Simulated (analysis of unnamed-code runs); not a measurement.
# Charge states of V_F in RbMgF₃

An F vacancy (V_F) in RbMgF₃ (Pm3̄m), in a supercell of 60 atoms, by PBEsol in Quantum ESPRESSO. Formation energies are given with chemical potentials of the pure elements. For F this is the F-rich limit, where the defect costs the most; other conditions shift all charge states alike. The solid line is the lowest formation energy, dotted lines continue each charge state, and the slope is the charge.

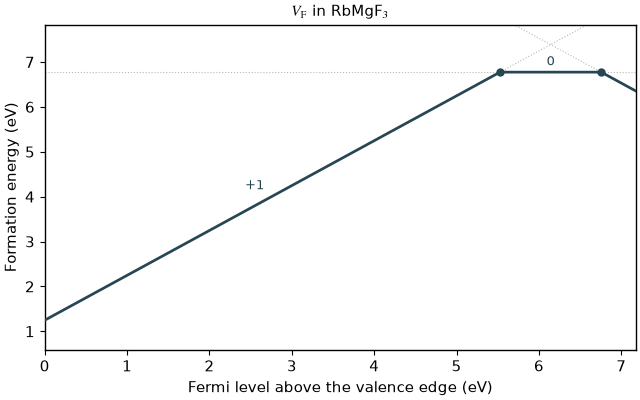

## Read from the plot

1. Which charge state is the lowest with the Fermi level 1.4 eV above the valence edge, and what does the defect cost there?
2. Where is the level ε(0/−1)?
3. Does it act as a donor or an acceptor when the Fermi level is in the middle of the gap?

## Answers

1. +1, at 2.65 eV.
2. 6.76 eV above the valence edge, which is 0.42 eV below the conduction edge.
3. As a donor: it is positively charged.

Charge states from +1 to −1 were run. The corrections for finite cell size reach 0.43 eV. PBEsol gives a gap of 7.18 eV, probably less than the measured one, and it can misplace deep levels by an eV or more. Whether RbMgF₃ takes this structure at room conditions isn't tested here.

Values given without a source come from calculations.

Measured cost of this study's runs, whether or not they are used above (Quantum ESPRESSO's pw.x and pp.x, relaxation of atoms and post-processing, Rb12Mg12F35, 59 atoms, cutoff 367.4 eV), all on 4 MPI ranks of Arm Neoverse V1, shared host:

| level | charge | wall time |
| --- | --- | --- |
| PBEsol | -1 | 14 min |
| PBEsol | +1 | 15 min |
| PBEsol, spin-polarised | 0 | 21 min |
